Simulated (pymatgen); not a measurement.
# One pattern, three candidates

The powder pattern below belongs to one of these crystals of the caesium chloride type: CsBr (a = 4.30 Å), CsI (a = 4.57 Å) or CsCl (a = 4.12 Å). It was simulated for Mo Kα radiation (0.7107 Å). Which one?

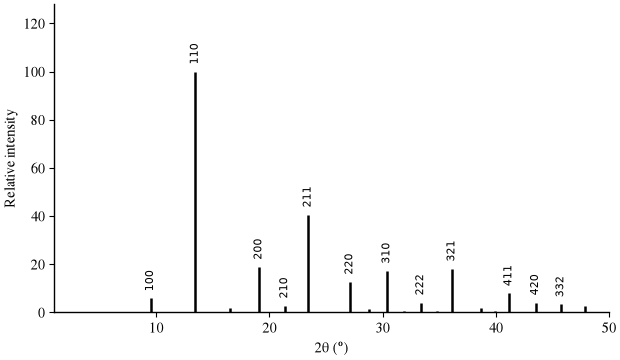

**Answer.** (211) stands at 2θ = 23.44°, so d = 0.7107 / (2 sin 11.720°) = 1.749 Å and a = d√6 = 4.29 Å. That is CsBr.

Run time: 1.4 s on 1 thread of Arm Neoverse V2, shared host (pymatgen, X-ray powder pattern, CsBr).
